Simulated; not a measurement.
# Si3N4 (P6_3/m): Mg_i (void), q = +1, part 2 of 2

Aim: the structure, spin and electronic states of Mg_i (void) in Si3N4 (P6_3/m) with charge +1. The model is a cell of 126 host atoms with 1 Mg put in.

Plane-wave PAW DFT, PBEsol; relaxation and single points of a defect supercell at fixed charge in a uniform background.

So far: The structure; Relaxing the atoms, PBEsol.

## (3) Levels and charges at this geometry

Level of this step: plane-wave PAW DFT, PBEsol; single point of a charged defect supercell on the structure relaxed with PBEsol; PAW set soft_1.

Defect states can disperse in a cell of this size, so the energy is taken again at a 2×2×2 shifted mesh, on the relaxed structure. This run also reports how far each state near the gap is spread, and the spin density at the nuclei.

The sampling is now a 2×2×2 shifted mesh.

qp1_M1.point/input.yaml reads:

```yaml
crystal:
  checkpoint: "../qp1_M1.relax.run"
  host: checkpoint
total_charge: 1
basis:
  ecutwfc: 420
  xc_grid: 2
hamiltonian:
  xc: pbesol
  pseudopotentials: { kind: paw, paw: { folder: soft_1 }, xc_functional: pbe }
kpoints:
  mp_grid: { grid: [2, 2, 2], shift: [0.5, 0.5, 0.5] }
magnetization:
  spin_polarized: true
  initial_magnetization: 1
  spin_locking: { lock_magnetization: hard }
scf:
  occupations: { method: fermi_dirac, width: 0.01 }
  max_iter: 80
output:
  forces: true
  eigenvalues: true
  charged_corrections:
    epsilon: [4.29, 4.29, 4.37]
    static_epsilon: [8.29, 8.29, 8.25]
    defect_position: [0.0, 1.0, 0.666667]
  eigenstates: { localisation: true }
  populations: true
  efg: {}
checkpoint:
  read: "../qp1_M1.relax.run"
  write: "../qp1_M1.point.run"
  compress: false
  write_wavefunctions: false
  write_every: 100000
```

Run with:

```bash
dft run input.yaml --threads 4 --pin off --max-ram 15073MiB --backend cpu --events-out ev --progress --plain --runs-dir out
```

Numbers of over 12 decimals in the logs are rounded to 6 here.

The program printed:

```text
[...]
crystal.checkpoint: the structure is that of <dir>, a `relax` run, at its step 5: its result, under pbesol at a charge of 1 e; 127 atoms read, 0 with a starting moment; crystal.structure_sha256 for this input is
[...]
Crystal: 127 atoms, lattice volume = 1318.628 Å³
Basis set: ecut = 420 eV, 25805 PW (Γ), exchange–correlation on 180×180×120 points (8 copies of the dense FFT grid, shifted against one another)
Bands: 420, of which v1, the nominal top of the filled ones, is band 293 counted from 1 (292 counted from 0)
Symmetry: 1 space group operations
[...]
k-points: 4 of 8 (time reversal used)
[...]
Stability of the state it starts from, as read at its close in the collinear treatment: not read negative (Ritz values of 1 − χ₀K, real part plus size of imaginary part, from 1.0 to 1.1, by its mixing steps under no symmetry); [...]
Starting moments: Σ|m| = 1 μB on 127 of 127 sites; this step starts from the density that it was given
[...]
iter 1 solved again at ethr=1.78e-7 eV; its pass at ethr=3.10e-3 eV (dr2=1.04e-3 eV) is discarded
[...]
SCF iter   5: F=-62883.851011 eV  HF=-62883.851011 eV  |F-HF|=1.19e-8  |Δ(HF+E_count)|=   7.33e-8  Δρ=4.33e-7 (↑4.21e-7 ↓4.33e-7)  dr2=1.35e-8  dr2_m=2.58e-10  M=1.000 μB ∫|m|=1.038 μB  ethr=1.71e-11  ⟨swp⟩=9.1  Hψ=12436  notcnv=0
SCF 1 converged in 5 iterations: F = -62883.851011 eV  dr2 = 1.35e-8
[...]
SCF converged after 5 iterations
Magnetization: 1.0000 μB (293.0000 up, 292.0000 down)
Absolute magnetization: 1.0386 μB (∫|ρ↑−ρ↓|, with the PAW one-centre terms)
[...]
Per-site moments (μB) at R_I (Å): [(0.000279674, 0.713791), (2.7718520778534545e-5, 0.715391), (0.000177587, 0.715286), [... 124 left out ...]
Free energy (F): -62883.851011 eV
[...]
Internal energy: -62883.851011 eV  (E = F + TS)
E sigma→0 (E₀):  -62883.851011 eV
Fermi energy:    12.077399 (↑ 12.205163, ↓ 10.264521) eV
[...]
--- Forces (eV/Å), atoms counted from 1 ---
  atom   1  Si     0.00206699     0.00202031    -0.00031290
  atom   2  Si     0.00173373     0.00085119     0.00086107
  [... 49 atoms left out ...]
  atom  52  Si    -0.00223787     0.00373375    -0.00355874
  [... 4 atoms left out ...]
  atom  57  Si    -0.00422356    -0.00268496     0.00000060
  [... 11 atoms left out ...]
  atom  69  N     -0.00572131     0.01028133     0.00688611
  [... 6 atoms left out ...]
  atom  76  N     -0.00994905    -0.00611836     0.00649423
  [... 7 atoms left out ...]
  atom  84  N      0.01117586    -0.00549539     0.00589938
  [... 17 atoms left out ...]
  atom 102  Si    -0.00404590    -0.00010176     0.00134107
  [... 9 atoms left out ...]
  atom 112  N     -0.00974056     0.00484113    -0.00587705
  [... 4 atoms left out ...]
  atom 117  N      0.00978129     0.00646279    -0.00958497
  [... 3 atoms left out ...]
  atom 121  N      0.00669884    -0.00904010    -0.00333311
  [... 5 atoms left out ...]
  atom 127  Mg    -0.00064327    -0.00019085     0.00095635
  max |Σ_I F_I| component: 1.28e-5 eV/Å
--- PAW observables at the nuclei: V_zz in 10²¹ V/m², potentials from the cell's mean, atoms counted from 1 ---
  [... 102 lines on atoms farther from the defect left out ...]
  atom  52  Si V_zz =    -2.270074   η = 0.9322   by run symmetry: allowed
            electrostatic potential = -1359.635298 V   contact ρ = 12820.656956 e/Å³   contact ρ_s (e/Å³): all electrons +0.009623, valence +0.011194
  [... 8 lines on atoms farther from the defect left out ...]
  atom  57  Si V_zz =    -2.264554   η = 0.9316   by run symmetry: allowed
[...]
atom  69  N  V_zz =    -4.066304   η = 0.0500   by run symmetry: allowed
[...]
atom  76  N  V_zz =    -4.065581   η = 0.0494   by run symmetry: allowed
[...]
atom  84  N  V_zz =    -4.067885   η = 0.0497   by run symmetry: allowed
[...]
atom 102  Si V_zz =    -2.258750   η = 0.9343   by run symmetry: allowed
[...]
atom 112  N  V_zz =    -4.066516   η = 0.0501   by run symmetry: allowed
[...]
atom 117  N  V_zz =    -4.068996   η = 0.0503   by run symmetry: allowed
[...]
atom 121  N  V_zz =    -4.067100   η = 0.0498   by run symmetry: allowed
[...]
atom 127  Mg V_zz =    +1.350277   η = 0.0001   by run symmetry: allowed
[...]
F Makov-Payne    = n/a  (the rows are of the electrons' constant alone; dft place-levels tells what screens the charge)
[...]
--- Band table (eV; the first three rows and the last of 8) ---
[...]
[... further k-points left out ...]
--- Löwdin populations: 127 sites ---
  site symbol       q [e]    m [muB]
     0     Si      2.6412     0.0019
     1     Si      2.6394     0.0003
  [... 49 atoms left out ...]
    51     Si      2.7005     0.0072
  [... 4 atoms left out ...]
    56     Si      2.7005     0.0073
  [... 11 atoms left out ...]
    68      N      5.9230     0.0275
  [... 6 atoms left out ...]
    75      N      5.9232     0.0275
  [... 7 atoms left out ...]
    83      N      5.9229     0.0276
  [... 17 atoms left out ...]
   101     Si      2.7001     0.0072
  [... 9 atoms left out ...]
   111      N      5.9230     0.0272
  [... 4 atoms left out ...]
   116      N      5.9227     0.0273
  [... 3 atoms left out ...]
   120      N      5.9228     0.0272
  [... 5 atoms left out ...]
   126     Mg      8.8987     0.6114
  spilling = 0.013986 (of n_electrons = 585.000000)
```

The job ended after 8.1 min (4 threads of Arm Neoverse V1, shared host; peak memory 9.9 GiB; 30 min of CPU time).

The column dr2 measures how far the density is from self-consistency, as an energy; F and HF (Harris–Foulkes) agree once it is small.

Under PBEsol at a 2×2×2 shifted mesh the largest force component on this structure is 0.01 eV/Å.

States next to the filling edge at the first k-point, on the run's own zero (eigenstates.tsv). The participation number counts the atoms that a state is spread over, of 127; bands count from 0.

| spin | band | energy (eV) | occupation | participation | largest share on | share |
| --- | --- | --- | --- | --- | --- | --- |
| down | 286 | 7.742 | 1.00 | 60.1 | N71 | 0.03 |
| down | 287 | 7.764 | 1.00 | 56.2 | N31 | 0.03 |
| down | 288 | 7.906 | 1.00 | 32.5 | N24 | 0.06 |
| down | 289 | 7.907 | 1.00 | 32.5 | N19 | 0.06 |
| down | 290 | 7.970 | 1.00 | 73.8 | N24 | 0.02 |
| down | 291 | 8.031 | 1.00 | 59.0 | N61 | 0.03 |
| down | 292 | 12.410 | 0.00 | 7.7 | Mg127 | 0.34 |
| down | 293 | 12.775 | 0.00 | 92.3 | Si88 | 0.02 |
| down | 294 | 12.812 | 0.00 | 94.6 | Si52 | 0.03 |
| down | 295 | 12.841 | 0.00 | 106.4 | Mg127 | 0.03 |
| down | 296 | 13.007 | 0.00 | 61.8 | Si88 | 0.03 |
| up | 287 | 7.760 | 1.00 | 55.8 | N31 | 0.03 |
| up | 288 | 7.904 | 1.00 | 31.6 | N66 | 0.07 |
| up | 289 | 7.905 | 1.00 | 31.5 | N19 | 0.06 |
| up | 290 | 7.963 | 1.00 | 72.4 | N24 | 0.02 |
| up | 291 | 8.029 | 1.00 | 58.7 | N108 | 0.03 |
| up | 292 | 11.762 | 1.00 | 5.6 | Mg127 | 0.40 |
| up | 293 | 12.640 | 0.00 | 22.2 | Mg127 | 0.19 |
| up | 294 | 12.765 | 0.00 | 90.4 | Si43 | 0.02 |
| up | 295 | 12.804 | 0.00 | 93.7 | Si52 | 0.03 |
| up | 296 | 12.965 | 0.00 | 105.4 | Mg127 | 0.02 |
| up | 297 | 13.055 | 0.00 | 68.3 | Si52 | 0.03 |

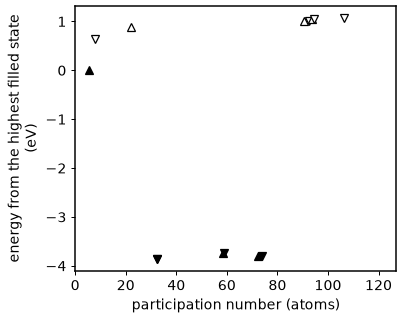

States next to the filling edge at the first k-point: energy against spread. Filled marks are occupied, open marks empty; triangles up and down are the spins.

Under PBEsol at the first k-point of a 2×2×2 shifted mesh, the highest filled state is spin up, spread over 6 of 127 atoms, and the lowest empty one, 0.65 eV above it, is spin down, spread over 8 of 127 atoms.

Valence electrons by atom (Löwdin), nearest atoms first, with the excess over far atoms of the same element, which can also hold differences between inequivalent host sites (the log counts sites from 0):

| atom | distance from the centre (Å) | electrons | excess |
| --- | --- | --- | --- |
| Mg127 | 0.00 | 8.899 | - |
| N76 | 2.50 | 5.923 | 0.023 |
| N84 | 2.50 | 5.923 | 0.023 |
| N121 | 2.50 | 5.923 | 0.023 |
| N69 | 2.51 | 5.923 | 0.023 |
| N112 | 2.51 | 5.923 | 0.023 |
| N117 | 2.51 | 5.923 | 0.023 |
| Si52 | 2.85 | 2.701 | 0.062 |

The largest moments in the atoms' spheres: Mg127 0.21, N84 0.02, N69 0.02, N76 0.02, N117 0.02, N121 0.02 μB.

Contact couplings A = (2/3) μ0 ge μB gN μN ρs / (2S h), for each element's most abundant magnetic isotope:

| atom | isotope | distance from the centre (Å) | contact spin density (e/Å³) | A (MHz) |
| --- | --- | --- | --- | --- |
| Mg127 | 25Mg | 0.00 | 10.4 | -420.2 |
| N84 | 14N | 2.50 | 0.232 | 11.1 |
| N76 | 14N | 2.50 | 0.231 | 11.1 |
| N69 | 14N | 2.51 | 0.231 | 11.1 |
| N117 | 14N | 2.51 | 0.230 | 11.0 |
| N121 | 14N | 2.50 | 0.230 | 11.0 |
| N112 | 14N | 2.51 | 0.229 | 11.0 |
| Si87 | 29Si | 5.74 | 0.0222 | -2.9 |
| Si98 | 29Si | 5.74 | 0.0222 | -2.9 |
| Si96 | 29Si | 5.75 | 0.0221 | -2.9 |

From the caveats of place-levels on the PBEsol run of this state at a 2×2×2 shifted mesh, each cut to its opening words:

- charge +1 (1 μB): flagged: stability check not made

## (4) Results

| Quantity | Value |
| --- | --- |
| charge | +1 |
| total moment | 1.00 μB, locked in the input |
| energy gained in the first finished relaxation of this state as set up | 4.91 eV, from the start as set up |
| largest displacement from the places given at the start | 0.07 Å |
| neighbours of Mg127 | N 2.50, N 2.50, N 2.51, N 2.51, N 2.51, N 2.51 Å |
| correction by place-levels, image charge and alignment (PBEsol) | 0.37 eV |
| highest filled state at the first k-point | spin up, spread over 6 of 127 atoms |
| lowest empty state at the first k-point | 0.65 eV above it, spin down, spread over 8 of 127 atoms |
| largest contact hyperfine coupling | -420 MHz (25Mg, Mg127) |

**Reading.** At charge +1 the cell relaxes by 4.91 eV from its start (a figure that depends in part on that start) in its first finished relaxation; after the last one (PBEsol) atoms stand up to 0.07 Å from the places given at the start; at the first k-point the highest filled state is spread over 6 of 127 atoms and the lowest empty one lies 0.65 eV above it. place-levels (PBEsol) holds charge +1 at 1 μB, and puts (+2/+1) at 3.12 eV and (+1/0) at 3.58 eV above the valence top, with a gap of 4.19 eV. The energy fell by 4.905 eV from the randomly displaced start; against the sites as typed, Si43 ends farthest off, by 0.07 Å, once the mean shift is taken out. Against a neutral run at the same places, place-levels reads the difference in charge as narrow (1.84 Å where it is widest against the cell, wide from 1.98 Å); the carrier so read can be that of either run. Limits: the images are only 8.7 Å apart; PBEsol makes the gap too small and tends to spread out bound carriers.

[Logs are printed without paths, hosts, clocks, repeated set-up lines and the standing remarks that a program may print on its own settings, such as how far it seeks lower states.]

[Hosts, paths, dates, database ids (printed as entryN), source tags and the programs' standing remarks are cut or masked in the printed files.]

[A defect's name tells the site on which it was built; relaxed atoms can leave that site.]

[For some hosts the program warned that the k-mesh of the response run may be too coarse for force constants and the static dielectric constant; such warnings are not shown here.]
